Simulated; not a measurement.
# Direct or indirect: TePdS sheet (P3m1)

```
Te Pd S
1.0
     3.79923    0.00000    0.00000
    -1.89962    3.29023    0.00000
     0.00000    0.00000   28.94928
Te Pd S
1 1 1
Direct
  0.66667 0.33333 0.36849
  0.00000 0.00000 0.31841
  0.33333 0.66667 0.27799
```

Method: PBE, independent particles, without spin-orbit coupling, line width 0.1 eV (Gaussian). The band structure gives a fundamental gap of 0.43 eV. The spectrum of vertical transitions near the edge:

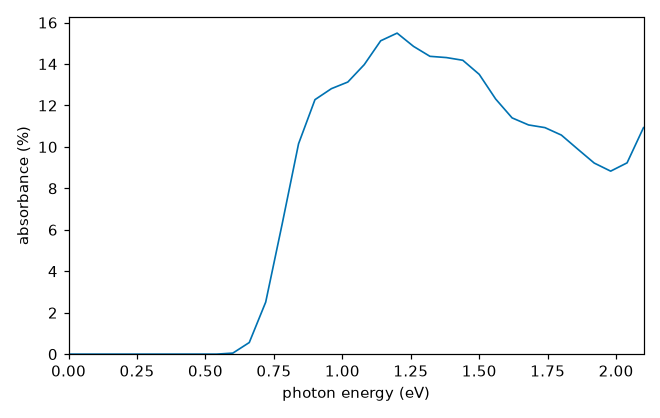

Is the gap direct or indirect, and about where do vertical transitions set in?

Indirect, by the band path, whose least direct gap is 0.80 eV. The curves fit this: they stay near zero above 0.43 eV and rise only from about 0.8 eV, though a forbidden direct transition would look alike. Lines are broadened by 0.1 eV, which spreads the edge, and phonons, which would give weak absorption from the fundamental gap up, are left out.

Note: cells built here by substitution need not match a known phase.

Run times and hardware (PBE, TePdS, 3 atoms, k-mesh 8×8×1, cutoff 420 eV), all on 4 threads of Intel Xeon 6975P-C (Granite Rapids), shared host:

| run | dense mesh | wall time |
| --- | --- | --- |
| cell relaxation | – | 7 s |
| SCF and bands | – | 4.3 s |
| SCF and optical response | 15×15×1 | 21 s |

[Logs are printed without paths, hosts, clocks, repeated set-up lines and the standing remarks that a program may print on its own settings, such as how far it seeks lower states.]
